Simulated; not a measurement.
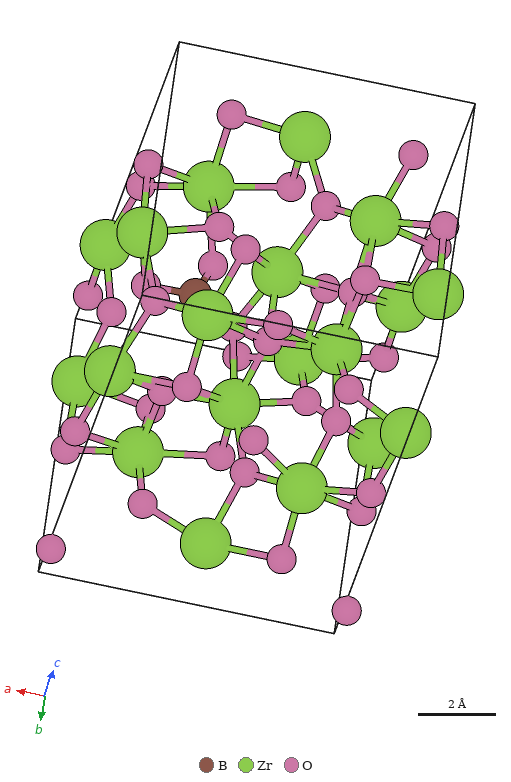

The structure (ball-and-stick view of the cell of the calculation, seen at an oblique angle). An atom can appear more than once, as a periodic image.

**Single-point calculation of Zr₁₅BO₃₂ (part 1 of 2)**

The run: single-point calculation of Zr₁₅BO₃₂ (defect cell, 48 atoms in the cell). Method and program: DFT PBE, scalar-relativistic, plane waves, PAW, spin-polarised.

The structure derives from an entry of the Crystallography Open Database.

## The program's output
```
Warning: the band count 206 (scf.n_extra_bands) hosts the net moment |M| = 0.6800 μB (N_el = 375) but caps the reachable moment at 2·n_bands − N_el = 37.0000 μB, below the 236 bands that the automatic rule leaves for it — a moment growing past the seed, or the majority channel's smearing tail, pins there with fewer empty majority states than that count leaves; raise or omit scf.n_extra_bands unless the cap is intended
Warning: checkpoint.read: spin seed differs: saved ecb2fd22e43e…, current 25b61a4062b1…; the loaded state replaces the seed-built initial guess (but the starting_ns of a DFT+U solve that opens without the state's occupation matrices), so the run may converge into the producing seed's basin, or, where the symmetry group that follows from this deck's starting moments and starting_ns does not hold the saved magnetisation, lose that magnetisation at its first build. Where atoms have moved since the state was saved, this difference can also decide whether moments are moved with them. A self-consistent run of this deck without the state starts from its starting moments and, under a DFT+U term, its starting_ns
scf.n_extra_bands = 18 over 188 filled bands (N_el = 375.0): the run solves 206 bands
Engine: dft, x86_64-unknown-linux-gnu
Pseudopotentials: kind: paw
Pseudopotential: B, paw, valence charge 3, recommended cutoff 420 eV (normal), B.paw
Pseudopotential: Zr, paw, valence charge 12, recommended cutoff 420 eV (normal), Zr.paw
Pseudopotential: O, paw, valence charge 6, recommended cutoff 420 eV (normal), O.paw
Functional definition: PBE
  parameter kappa = 0.804
  parameter beta = 0.06672455060314922
  exchange = pbe_x(kappa = kappa, mu = beta*pi^2/3)
  correlation = pbe_c(beta = beta)
Crystal: 48 atoms, lattice volume = 541.364 Å³
Basis set: ecut = 420 eV, 10541 PW (Γ), exchange–correlation on 120×120×120 points (8 copies of the dense FFT grid, shifted against one another)
Bands: 206, of which v1, the nominal top of the filled ones, is band 188 counted from 1 (187 counted from 0)
Symmetry: 1 space group operations
Space group: P1 (ITA 1), of the structure as read, at distance tolerance 8.2e-5 Å
Magnetic group: BNS 1.1 (UNI 1), of the structure as read, at distance tolerance 8.2e-5 Å
k-points: 8
Non-local potential: B, projectors of the file, l = 0: 2, l = 1: 2, l = 2: 1
Non-local potential: Zr, projectors of the file, l = 0: 3, l = 1: 2, l = 2: 2, l = 3: 2
Non-local potential: O, projectors of the file, l = 0: 2, l = 1: 2, l = 2: 1
PAW form: soft (Blöchl's): semilocal exchange-correlation on the pseudo side does not see the compensation charge
PAW one-centre angular grid: B, 110 points (default); XC on 64 Gauss nodes
PAW one-centre angular grid: Zr, 590 points (default); XC on 64 Gauss nodes
PAW one-centre angular grid: O, 110 points (default); XC on 64 Gauss nodes
Initial density: read from a saved state, or passed on in memory by an earlier SCF of this step, an earlier step, the calling program or the single point that the run made first
Stability of the state it starts from, as read at its close in the collinear treatment: not read negative (Ritz values of 1 − χ₀K, real part plus size of imaginary part, from 0.97 to 0.98, by its mixing steps under no symmetry); its run was given moments
Starting moments: Σ|m| = 0.68 μB on 18 of 48 sites; this step starts from the density that it was given
Initial wavefunctions: pseudopotential atomic-orbital guess
Functional: x = pbe(κ = 0.804, μ = 0.2195149727645171), c = pbe(β = 0.06672455060314922)
iter 1 solved again at ethr=8.76e-9 eV; its pass at ethr=3.10e-3 eV (dr2=3.29e-5 eV) is discarded
SCF iter   1: F=—  HF=-81148.177447 eV  |F-HF|=—  |Δ(HF+E_count)|=         —  Δρ=8.02e-7 (↑7.43e-7 ↓8.02e-7)  dr2=1.23e-8  dr2_m=1.11e-10  M=0.797 μB ∫|m|=0.908 μB  β_m=0.30  ethr=8.76e-9  ⟨swp⟩=5.5  Hψ=25187  notcnv=0
preconditioner: auto → Kerker (q_TF=auto, 2.566 Å⁻¹)  [metal: Δε(μ)=0.037 eV  Ē_g=15.595 eV  σ=0.050 eV  W_gap=0.39  n_scr=148 (ndim 8)  ℏωp=29.6 eV  f_vac=0.011  D(μ)=9.00/eV (n_scr^D=50)]
spin=Collinear: Kerker preconditioning applied to the charge; magnetization (m = ρ↑ − ρ↓) channel mixes plain (no charge-response kernel on spin).
SCF iter   2: F=-81148.177447 eV  HF=-81148.177447 eV  |F-HF|=1.47e-9  |Δ(HF+E_count)|=   7.62e-7  Δρ=3.66e-7 (↑3.60e-7 ↓3.66e-7)  dr2=2.74e-9  dr2_m=1.43e-10  M=0.797 μB ∫|m|=0.908 μB  ethr=3.28e-12  ⟨swp⟩=8.1  Hψ=10611  notcnv=0
SCF 1 converged in 2 iterations: F = -81148.177447 eV  dr2 = 2.74e-9
  greatest PAW one-centre occupation: 0.995 electrons in one spin orbital (limit 2), on the Zr atom at site 9 (counted from 0), in its partial waves of l = 0
NSCF: frozen V_eff on 8 k-points
SCF converged after 2 iterations
Magnetization: 0.7966 μB (187.8983 up, 187.1017 down)
Absolute magnetization: 0.9081 μB (∫|ρ↑−ρ↓|, with the PAW one-centre terms)
Spin contamination: 0.0084 ħ² per cell (⟨S²⟩ above its minimum at these occupations)
Per-site moments (μB) at R_I (Å): [(-0.0012249515141297099, 0.5748330209808538), (7.959540581978686e-5, 0.8380328728743915), (1.2136397729002965e-5, 0.8276300461393318), (-0.00170269976496562, 0.8382260426138853), (-0.001076920828909591, 0.8434294181865504), (-0.0007900523449114697, 0.8493932263248805), (-0.0004957198459614852, 0.85250069131732), (-0.0007839053279774751, 0.8305306874155636), (-0.002778191361848055, 0.8165349578357702), (-0.00024015608856142712, 0.8354290366379906), (-0.0013993931589079912, 0.8481727567272311), (-0.0022772859671527684, 0.8301251835194087), (-0.0020609060756986, 0.8334068789706253), (-0.0003930448362319473, 0.8383228353558333), (-0.00020348871991320618, 0.8384576545341476), (-0.0006681662908285101, 0.8322891174966432), (0.16492520377061262, 0.8165349578357702), (0.003174706845992468, 0.8364505412321307), (0.003678491632464086, 0.8483523455468289), (0.06149879439909119, 0.8301251835194087), (0.01661084660726442, 0.867415937584812), (0.005372370320069893, 0.8383228353558333), (0.013549991640317489, 0.8384576545341476), (0.014131038538295757, 0.8322891174966432), (0.10502530789178455, 0.8382260426138853), (0.004085656712570997, 0.8276300461393318), (0.004811013980478822, 0.8380328728743915), (0.102639874966847, 0.5748330209808538), (0.011525529352308099, 0.582209207463634), (0.013065628035627176, 0.8305306874155636), (0.005393397032858145, 0.8434294181865504), (0.005162856446142299, 0.8554203250566561), (0.06880431821268174, 0.8493932263248805), (0.01658077973929449, 0.8728637729087904), (0.0034280958806105033, 0.8659463103175965), (0.0024359984804126237, 0.85250069131732), (0.0054196358316281005, 0.5859800954118172), (0.004237608945279012, 0.8688721453067785), (0.0005883476702379151, 0.8704642791869326), (0.0013569598149195791, 0.8688286484910772), (0.00207807867297039, 0.8688398077041364), (0.0069566181093602, 0.8354290366379906), (0.004999445834093192, 0.8833988947787743), (0.0019795919463850863, 0.8646453866533107), (0.033041194784827296, 0.8481727567272311), (0.024072674755833755, 0.859107859268472), (0.0016506916281683567, 0.8826369116111742), (0.002049290632589205, 0.8798067334521703)]
Free energy (F): -81148.177447 eV
Harris-Foulkes:  -81148.177447 eV  (|F-HF|=1.47e-9)
Internal energy: -81148.166193 eV  (E = F + TS)
E sigma→0 (E₀):  -81148.171820 eV
Entropy (-TS):   -0.011254 eV (-0.234 meV/atom)
Fermi energy:    10.615355 eV
--- Per-component energies (eV) ---
  E_band       = -1281.522287
  E_kinetic    = 10719.030291
  E_local      = -19267.020521  (includes V_loc(G=0)·N_el)
  E_nonlocal   = 2681.952667
  E_hartree    = 6437.860274
  E_xc         = -4855.813711
  E_vxc        = -5964.065542  (∫ρ·V_xc dr)
  E_paw        = -49430.654909  (= ΣΔE_a)
  E_vpaw       = -2327.221967  (= ΣTr[D̂ρ^β])
  E_aug_tail   = 0.079423  (compensation charges beyond the density's cutoff)
  E_ewald      = -27433.599708
  E_smearing   = -0.011254  (= −TS)
  E_closure    = -0.000000  (closes the sum)
  Σ components = -81148.177447   (vs F -81148.177447, Δ=0.00e0)
--- Forces (eV/Å), atoms counted from 1 ---
  atom   1  B      0.03494157     0.00266991     0.02321272
  atom   2  Zr    -0.01805524     0.00687156     0.00367618
  atom   3  Zr     0.01071329    -0.00354473     0.00732891
  atom   4  Zr     0.00446235     0.01661183    -0.00240901
  atom   5  Zr     0.01792594     0.01154002    -0.01053103
  atom   6  Zr    -0.00346487    -0.00425963     0.01951128
  atom   7  Zr     0.02095807    -0.02909691     0.03093160
  atom   8  Zr    -0.02045256     0.00229477    -0.00316425
  atom   9  Zr     0.00395779    -0.01861064     0.03455304
  atom  10  Zr    -0.01331320     0.01644272     0.01669212
  atom  11  Zr    -0.00176750    -0.01224359    -0.01348626
  atom  12  Zr     0.01285560    -0.00648755    -0.01578995
  atom  13  Zr     0.01152080     0.02215304    -0.01605865
  atom  14  Zr     0.01263424     0.00180228    -0.00761325
  atom  15  Zr    -0.00871741     0.01120196     0.02817867
  atom  16  Zr    -0.00516178    -0.01504435    -0.00278117
  atom  17  O     -0.01946928    -0.00759616     0.00914497
  atom  18  O     -0.00575495    -0.00157145    -0.00836478
  atom  19  O     -0.00793670     0.02316167    -0.00012187
  atom  20  O      0.00473942     0.00081785    -0.00678244
  atom  21  O      0.01111082    -0.00264872    -0.00958931
  atom  22  O     -0.00485687     0.01365429    -0.00950881
  atom  23  O     -0.00536142     0.00956716    -0.01111959
  atom  24  O      0.00664818     0.01452627     0.00726880
  atom  25  O     -0.00873912    -0.01949097    -0.01289690
  atom  26  O     -0.00246361    -0.00232333    -0.00688914
  atom  27  O     -0.00046877    -0.01032857    -0.00872822
  atom  28  O      0.02659440    -0.02362280    -0.00519061
  atom  29  O     -0.01825147    -0.01090215    -0.03113306
  atom  30  O     -0.00033528    -0.01127030    -0.00528676
  atom  31  O     -0.00715704     0.00047375     0.00038800
  atom  32  O      0.00314529    -0.01248781    -0.00541459
  atom  33  O      0.00428427     0.02831562    -0.00308380
  atom  34  O     -0.00779538     0.00308840     0.00356813
  atom  35  O      0.00139834    -0.00453910     0.00550389
  atom  36  O     -0.00464973     0.00036021    -0.00725682
  atom  37  O     -0.03813313     0.04528359     0.00319411
  atom  38  O      0.00793088     0.00530883     0.00725831
  atom  39  O     -0.01047422     0.00600923    -0.00168279
  atom  40  O     -0.00119775     0.00206126     0.00144953
  atom  41  O     -0.00976649    -0.00740434     0.00380703
  atom  42  O      0.01456507     0.00009799     0.00753602
  atom  43  O      0.00634311    -0.00782726     0.00672421
  atom  44  O     -0.00131598     0.00538743    -0.00783180
  atom  45  O     -0.00200538    -0.00594444     0.01044272
  atom  46  O      0.00765345    -0.02354965    -0.01775197
  atom  47  O      0.00287164     0.00101367    -0.00185730
  atom  48  O     -0.00018754    -0.00993992     0.00197748
  max |Σ_I F_I| component: 2.36e-5 eV/Å
--- Band table (eV; the first three rows and the last of 16) ---
  k-point 0 ↑: bands = ["-37.1600", "-37.0527", "-37.0097", "-36.9761", "-36.9497", "-36.9241", "-36.8910", "-36.8664", "-36.8628", "-36.8520", "-36.8212", "-36.7754", "-36.7586", "-36.7433", "-36.7328", "-15.6147", "-15.5943", "-15.5514", "-15.5065", "-15.4814", "-15.4703", "-15.4254", "-15.4011", "-15.3816", "-15.3436", "-15.3331", "-15.3061", "-15.2875", "-15.2563", "-15.2298", "-15.2131", "-15.1997", "-15.1744", "-15.1519", "-15.1367", "-15.1301", "-15.1197", "-15.0948", "-15.0775", "-15.0451",
      "-15.0295", "-15.0268", "-14.9934", "-14.9723", "-14.9638", "-14.9618", "-14.9559", "-14.9280", "-14.9264", "-14.9005", "-14.8731", "-14.8620", "-14.8440", "-14.8338", "-14.8234", "-14.8014", "-14.7987", "-14.7697", "-14.7545", "-14.7434", "-8.0082", "-6.9489", "-6.7891", "-6.5876", "-6.2144", "-6.1583", "-6.1028", "-6.0985", "-5.9959", "-5.9467", "-5.9186", "-5.9029", "-5.8544", "-5.8121", "-5.7571", "-5.6445", "-5.6165", "-5.5022", "-5.4990", "-5.4046",
      "-5.3575", "-5.3338", "-5.3132", "-5.2779", "-5.2118", "-5.1570", "-5.1290", "-5.1122", "-5.0591", "-4.9793", "-4.8812", "-4.7981", "4.3903", "5.3045", "5.5087", "5.6458", "5.7433", "5.8174", "5.8333", "6.0112", "6.0417", "6.1118", "6.1462", "6.2011", "6.2974", "6.3756", "6.4159", "6.4742", "6.4842", "6.5078", "6.5696", "6.6363", "6.6799", "6.7758", "6.8610", "6.8970", "6.9998", "7.0437", "7.0659", "7.1189",
      "7.1883", "7.2817", "7.3579", "7.3827", "7.4524", "7.5432", "7.5563", "7.6438", "7.6638", "7.7076", "7.7917", "7.8129", "7.8552", "7.9288", "7.9632", "7.9921", "8.0373", "8.1074", "8.1626", "8.2088", "8.2597", "8.3603", "8.3845", "8.4399", "8.4545", "8.4883", "8.6015", "8.6126", "8.6356", "8.6709", "8.7271", "8.7454", "8.8410", "8.8768", "8.8929", "8.9762", "9.0564", "9.1039", "9.1177", "9.1261",
      "9.1775", "9.2144", "9.2293", "9.2695", "9.3087", "9.3353", "9.3825", "9.4243", "9.5114", "9.5649", "9.6338", "9.6580", "9.6971", "9.7045", "9.7982", "9.8351", "9.9203", "9.9747", "10.0045", "10.0618", "10.1346", "10.1533", "10.2492", "10.2901", "10.2972", "10.4557", "10.4815", "10.6462", "14.5777", "14.7615", "14.8337", "14.8934", "15.0075", "15.0575", "15.0876", "15.1511", "15.1949", "15.2044", "15.2753", "15.3766",
      "15.4014", "15.4236", "15.4808", "15.5659", "15.6909", "15.7306"]
```

The run behind this (48 atoms in its input, 2 SCF iterations) needed 66 s (wall time) on 4 threads of Intel Xeon 6975P-C (Granite Rapids), with a peak memory of 3.5 GiB. Command: `dft run input.yaml --threads 4 --pin off --max-ram 10240MiB --backend cpu --events-out ev --progress --plain --runs-dir out`. The machine was shared, so the time is rough. The program was a development build.
